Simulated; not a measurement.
## SbS: field-gradient calculation

The run: field-gradient calculation of SbS (P-1, 4 atoms in the cell). Method and program: DFT, RPBE, plane waves, PAW, no spin polarisation.

The structure derives from a Materials Project entry. Figures and captions count atoms from 1; the log counts them from 0 in places.

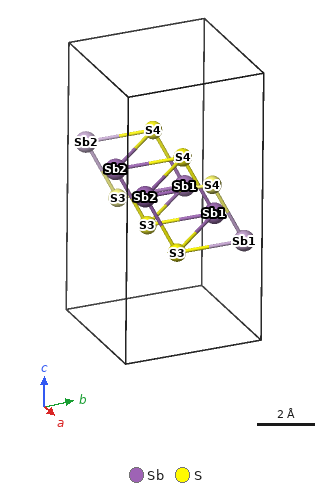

**Figure 1.** The structure (ball-and-stick view of the 2 × 1 repeat of the cell, with the vacuum cut short, seen slightly off an axis; neighbours outside the cell are drawn fainter; atoms are numbered from 1 in the order of the input).

## Input
```yaml
crystal:
  lattice:
    - [3.86944, 0.0, 0.0]
    - [0.05082, 5.007633, 0.0]
    - [0.372685, 1.096106, 10.297575]
  atoms:
    - { symbol: Sb, position: [0.269068, 0.807634, 0.421306] }
    - { symbol: Sb, position: [0.730932, 0.192366, 0.578694] }
    - { symbol: S, position: [0.76149, 0.424509, 0.361656] }
    - { symbol: S, position: [0.23851, 0.575491, 0.638344] }
kpoints:
  mp_grid: { grid: [9, 7, 4] }
scf:
  occupations: { method: fermi_dirac, width: 0.05 }
  algorithm: direct_min
  convergence: { dr2_threshold: 1.0e-06 }
hamiltonian:
  xc: rpbe
  pseudopotentials: { kind: paw }
output:
  forces: true
  stress: true
  populations: true
  efg:
    quadrupole_moments_barn: { Sb: -0.543, S: -0.0694 }
    contact_densities: true
```

Launch command:
```bash
dft run input.yaml --threads 1 --pin off --max-ram 3072MiB --backend cpu --events-out ev --progress --plain --runs-dir out
```

## The program's output
```
Warning: scf.convergence.dr2_threshold = 1e-6 eV is looser than this run's default, which is 1e-7 eV or tighter. The error in the forces grows as the threshold's square root, so leave the key out unless less accurate forces are enough
Warning: output.stress: scf.convergence.dr2_threshold = 1e-6 eV is looser than the 4e-10 eV advised for a printed stress (1e-10 eV for each atom of the cell: 4). What an SCF threshold leaves in a stress goes as its square root, and in the free energy as the threshold itself, and one threshold admits the most on a small cell: of the crystals measured, under no hybrid functional and no lock of the moments, on runs that ended without the residual-converged pass, on stresses that held no estimate of that error, the worst erred by over 100 MPa in a component at 1e-7 eV an atom and by under 5 at 1e-10. Set scf.convergence.dr2_threshold to 4e-10 eV or tighter. The threshold is an SCF's pass mark: one that does not reach it within its budget of iterations ends unconverged, or closes short of it on a stop that the run arms, and scf.convergence.dr2_threshold's page says what that costs each kind of run
Sb: output.efg is read without spin–orbit coupling, which moves field gradients at and beside such atoms by some per cent and up to a factor of two; PAW files take it under magnetization.noncollinear and magnetization.spin_orbit
Engine: dft, aarch64-unknown-linux-gnu
Pseudopotentials: kind: paw
Pseudopotential: Sb, paw, valence charge 15, recommended cutoff 420 eV (normal), Sb.paw
Pseudopotential: S, paw, valence charge 6, recommended cutoff 420 eV (normal), S.paw
Functional definition: RPBE
  parameter kappa = 0.804
  parameter beta = 0.06672455060314922
  exchange = rpbe_x(kappa = kappa, mu = beta*pi^2/3)
  correlation = pbe_c(beta = beta)
Crystal: 4 atoms, lattice volume = 199.533 Å³
Basis set: ecut = 420 eV, 3927 PW (Γ), exchange–correlation on 54×72×144 points (8 copies of the dense FFT grid, shifted against one another)
Bands: 26, of which v1, the nominal top of the filled ones, is band 21 counted from 1 (20 counted from 0)
Symmetry: 2 space group operations
Space group: P-1 (ITA 2), of the structure as read, at distance tolerance 5.8e-5 Å
k-points: 127 of 252
Non-local potential: Sb, projectors of the file, l = 0: 2, l = 1: 2, l = 2: 2, l = 3: 2
Non-local potential: S, projectors of the file, l = 0: 2, l = 1: 2, l = 2: 2
PAW form: soft (Blöchl's): semilocal exchange-correlation on the pseudo side does not see the compensation charge
PAW frozen core: Sb, regenerated for the run's functional, and the local potential with it (the file was generated under x = pbe(κ = 0.804, μ = 0.2195149727645171), c = pbe(β = 0.06672455060314922))
PAW frozen core: S, regenerated for the run's functional, and the local potential with it (the file was generated under x = pbe(κ = 0.804, μ = 0.2195149727645171), c = pbe(β = 0.06672455060314922))
PAW one-centre angular grid: Sb, 590 points (default); XC on 64 Gauss nodes
PAW one-centre angular grid: S, 110 points (default); XC on 64 Gauss nodes
Initial density: superposition of atomic densities (neutral atoms: chi_scale 0, normalization atom), corrected by the library's trained network
Initial wavefunctions: pseudopotential atomic-orbital guess
Functional: x = rpbe, c = pbe(β = 0.06672455060314922)
SCF iter   1: F=—  HF=-14797.771941 eV  |F-HF|=—  |Δ(HF+E_count)|=         —  Δρ=3.08e-3  dr2=3.76e-2  ethr=1.77e-3  ⟨swp⟩=8.4  Hψ=14315  notcnv=0
preconditioner: auto → LDOS  [insulator: Δε(μ)=0.140 eV  Ē_g=8.281 eV  σ=0.050 eV  W_gap=0.57  n_scr=32 (ndim 8)  ℏωp=12.3 eV  f_vac=0.439  D(μ)=0.92/eV (n_scr^D=2)  ε∞_Penn≈3.2  β→1.0]
SCF iter   2: F=—  HF=-14797.768163 eV  |F-HF|=—  |Δ(HF+E_count)|=   3.78e-3  Δρ=1.24e-3  dr2=7.30e-3  ethr=8.94e-5  ⟨swp⟩=4.7  Hψ=9433  notcnv=0  defer=48
SCF iter   3: F=—  HF=-14797.765978 eV  |F-HF|=—  |Δ(HF+E_count)|=   2.18e-3  Δρ=4.29e-4  dr2=7.58e-4  ethr=1.74e-5  ⟨swp⟩=3.6  Hψ=7855  notcnv=0  defer=58
iter 4 solved again at ethr=4.84e-8 eV; its pass at ethr=1.80e-6 eV (dr2=2.03e-5 eV) is discarded
SCF iter   4: F=—  HF=-14797.765777 eV  |F-HF|=—  |Δ(HF+E_count)|=   2.01e-4  Δρ=7.90e-5  dr2=2.85e-5  ethr=4.84e-8  ⟨swp⟩=4.0  Hψ=15755  notcnv=0  defer=2
eigensolver tolerance schedule calibrated: the retry pair's looser diagonalisation under-reported the residual by θ = 0.29 (0.18/decade); ethr = c·dr2/N_el runs at the constant in force after the calibration composes with the one it found (an armed cap, an earlier calibration), c = 3.0e-2
SCF iter   5: F=—  HF=-14797.765770 eV  |F-HF|=—  |Δ(HF+E_count)|=   7.78e-6  Δρ=3.15e-5  dr2=3.86e-6  ethr=2.04e-8  ⟨swp⟩=3.9  Hψ=8726  notcnv=0  defer=2
SCF iter   6: F=-14797.765768 eV  HF=-14797.765768 eV  |F-HF|=6.05e-8  |Δ(HF+E_count)|=   1.34e-6  Δρ=4.10e-6  dr2=6.60e-8  ethr=2.77e-9  ⟨swp⟩=3.0  Hψ=6979  notcnv=0
SCF 1 converged in 6 iterations: F = -14797.765768 eV  dr2 = 6.60e-8
  Residual-converged pass: ⟨swp⟩=3.2  Hψ=8283  notcnv=0  max |occ|·‖R‖ = 2.1e-5 eV (tolerance 2.1e-5 eV)  dr2=7.71e-8  dr2_onsite=4.52e-9  max |Δocc| = 3.0e-9
  greatest PAW one-centre occupation: 0.995 electrons in one spin orbital (limit 2), on the Sb atom at site 1 (counted from 0), in its partial waves of l = 2
SCF converged after 6 iterations
Stability not checked: this state was not tested for a lower state beside it, because a direct minimisation reached the state, and no test of it is asked (direct_minimisation; see scf.lower_state_search)
Free energy (F): -14797.765768 eV
Harris-Foulkes:  -14797.765768 eV  (|F-HF|=6.05e-8)
Internal energy: -14797.757537 eV  (E = F + TS)
E sigma→0 (E₀):  -14797.761653 eV
Entropy (-TS):   -0.008231 eV (-2.058 meV/atom)
Fermi energy:    2.212888 eV
--- Per-component energies (eV) ---
  E_band       = -629.726388
  E_kinetic    = 621.779262
  E_local      = -8772.066397  (includes V_loc(G=0)·N_el)
  E_nonlocal   = 779.266695
  E_hartree    = 4049.765832
  E_xc         = -469.756827
  E_vxc        = -363.590058  (∫ρ·V_xc dr)
  E_paw        = -10373.719267  (= ΣΔE_a)
  E_vpaw       = -994.662968  (= ΣTr[D̂ρ^β])
  E_aug_tail   = 0.000001  (compensation charges beyond the density's cutoff)
  E_ewald      = -632.934058
  E_core_change = -0.092779  (= ΣΔE_core)
  E_smearing   = -0.008231  (= −TS)
  E_closure    = 0.000000  (closes the sum)
  Σ components = -14797.765768   (vs F -14797.765768, Δ=0.00e0)
--- Forces (eV/Å), atoms counted from 1 ---
  atom   1  Sb    -0.02881995     0.06565034    -0.10245144
  atom   2  Sb     0.02881995    -0.06565034     0.10245144
  atom   3  S      0.02810621     0.06347904    -0.05930632
  atom   4  S     -0.02810621    -0.06347904     0.05930632
  max |Σ_I F_I| component: 0.00e0 eV/Å
--- Stress (GPa, compression-positive) ---
        0.960666      -0.065755      -0.026803
       -0.065755       0.671074      -0.231927
       -0.026803      -0.231926       0.266479
  P = ⅓ Tr σ = 0.6327 GPa (6.327 kbar)
--- PAW observables at the nuclei: V_zz in 10²¹ V/m², potentials from the cell's mean, atoms counted from 1 ---
  atom   1  Sb V_zz =    -7.843472   η = 0.5238   by run symmetry: allowed   C_q = +102.9823 MHz
            electrostatic potential = -8399.997542 V   contact ρ = 1350848.255324 e/Å³
  atom   2  Sb V_zz =    -7.843472   η = 0.5238   by run symmetry: allowed   C_q = +102.9823 MHz
            electrostatic potential = -8399.997542 V   contact ρ = 1350848.255324 e/Å³
  atom   3  S  V_zz =    +7.564152   η = 0.2358   by run symmetry: allowed   C_q = -12.6933 MHz
            electrostatic potential = -1627.407286 V   contact ρ = 19791.049422 e/Å³
  atom   4  S  V_zz =    +7.564152   η = 0.2358   by run symmetry: allowed   C_q = -12.6933 MHz
            electrostatic potential = -1627.407286 V   contact ρ = 19791.049422 e/Å³
--- Band table (eV; the first three rows and the last of 127) ---
  k-point 0: bands = ["-27.3892", "-27.3879", "-27.3790", "-27.3627", "-27.3590", "-27.3519", "-27.3459", "-27.3330", "-27.3290", "-27.3163", "-12.2642", "-10.5317", "-6.7147", "-6.3550", "-2.4375", "-2.1372", "-1.2132", "-0.9018", "-0.0889", "0.4166", "3.2253", "4.0008", "4.3695", "4.4644", "4.8054", "5.6177"]
  k-point 1: bands = ["-27.3892", "-27.3879", "-27.3790", "-27.3627", "-27.3590", "-27.3519", "-27.3459", "-27.3330", "-27.3290", "-27.3163", "-12.2642", "-10.5318", "-6.7148", "-6.3550", "-2.4373", "-2.1354", "-1.2132", "-0.9019", "-0.0920", "0.4165", "3.2336", "3.9129", "4.3706", "4.4644", "4.8055", "5.8157"]
  k-point 2: bands = ["-27.3892", "-27.3879", "-27.3790", "-27.3627", "-27.3590", "-27.3519", "-27.3459", "-27.3330", "-27.3290", "-27.3163", "-12.2642", "-10.5318", "-6.7148", "-6.3550", "-2.4372", "-2.1337", "-1.2132", "-0.9020", "-0.0950", "0.4164", "3.2432", "3.8358", "4.3712", "4.4645", "4.8056", "5.9175"]
  k-point 126: bands = ["-27.3876", "-27.3799", "-27.3712", "-27.3647", "-27.3637", "-27.3561", "-27.3425", "-27.3312", "-27.3275", "-27.3164", "-11.2040", "-10.8381", "-6.7535", "-6.4894", "-2.6374", "-2.2815", "-1.1817", "-0.9674", "-0.5290", "-0.3157", "0.8981", "1.1526", "4.2609", "4.5456", "4.9276", "5.3483"]
--- Löwdin populations: 4 sites ---
  site symbol       q [e]
     0     Sb     14.5132
     1     Sb     14.5132
     2      S      6.3785
     3      S      6.3785
  spilling = 0.005159 (of n_electrons = 42.000000)
```

## File populations.tsv
```
# site	symbol	l	j	q
# orbitals = lowdin
# n_electrons = 42.000000
# spilling = 0.005159
0	Sb	0_5S	-	1.871351
0	Sb	1_5P	-	2.643841
0	Sb	2_4D	-	9.998006
1	Sb	0_5S	-	1.871351
1	Sb	1_5P	-	2.643841
1	Sb	2_4D	-	9.998006
2	S	0_3S	-	1.865651
2	S	1_3P	-	4.512822
3	S	0_3S	-	1.865651
3	S	1_3P	-	4.512822
```

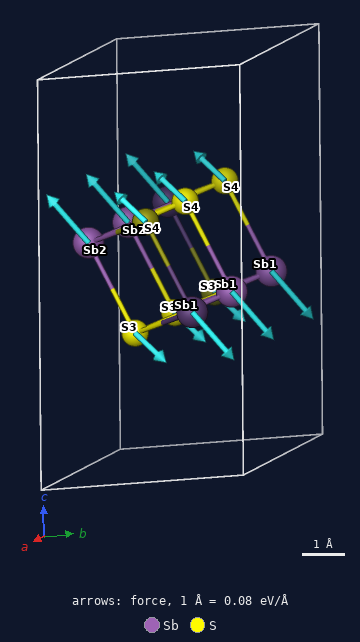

**Figure 2.** Forces on the atoms as teal arrows (ball-and-stick view of the 2 × 1 repeat of the cell, with the vacuum cut short, seen slightly off an axis; neighbours outside the cell are drawn fainter; atoms are numbered from 1 in the order of the input). The largest act on Sb1, Sb2 (0.13 eV/Å); S3, S4 (0.09 eV/Å). The geometry is not a stationary point of this energy.

## Summary

| quantity | value |
| --- | --- |
| outcome | converged |
| space group (tolerance 0.01 Å) | P-1 (2) |
| electrons treated | 42 |
| free energy | −14797.7658 eV |
| Fermi energy | 2.213 eV |
| pressure | 0.63 GPa |
| field gradient V_zz (10²¹ V/m²) | Sb −7.84, Sb −7.84, S 7.56, S 7.56 |
| largest force (length of the vector) | 0.125 eV/Å |
| hardware | 1 thread of Arm Neoverse V1, 24 GiB of memory available, shared host |
| wall time | 2 min |
| peak memory | 1.3 GiB |

Settings chosen away from the usual ones: scf.algorithm = "direct_min", hamiltonian.xc = "rpbe", scf.convergence.dr2_threshold = 1e-06. Warnings of the run: the SCF threshold is loose for the printed forces; the field gradients leave out spin–orbit coupling; the SCF threshold is looser than advised for the printed stress.
